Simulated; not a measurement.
# Electron bands of WC

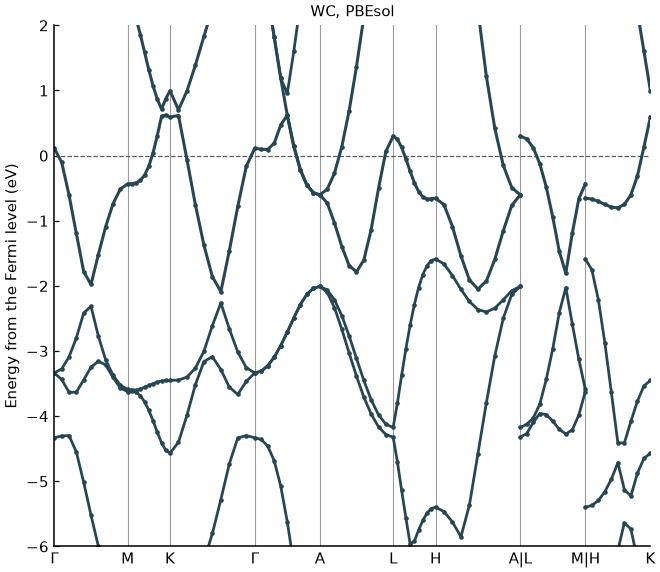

Qusongite (WC), hexagonal, space group P6̄m2 (No. 187); a = 2.907 Å and c = 2.837 Å. These bands were calculated with the PBEsol functional (a plane-wave cutoff of 420 eV and 18 × 18 × 14 k-points). Dots are the computed points. Zero is the Fermi level.

There is no gap: two bands pass through the Fermi level on the path. The lowest of them runs from −2.09 eV between Γ and K (about 40 % of the way from Γ) to 0.62 eV between K and M (about 10 % of the way from K). Another, higher up, runs from −0.60 eV at A to 4.97 eV between L and H (about 40 % of the way from L). Spin–orbit coupling is left out; with W in the crystal it would split and shift some of these bands, gaps included.

Measured cost: 12 s on 2 threads of Arm Neoverse V2, shared host (SCF, bands and DOS, PBEsol, WC, 2 atoms, k-mesh 18×18×14, cutoff 420 eV, dense mesh 24×24×22).
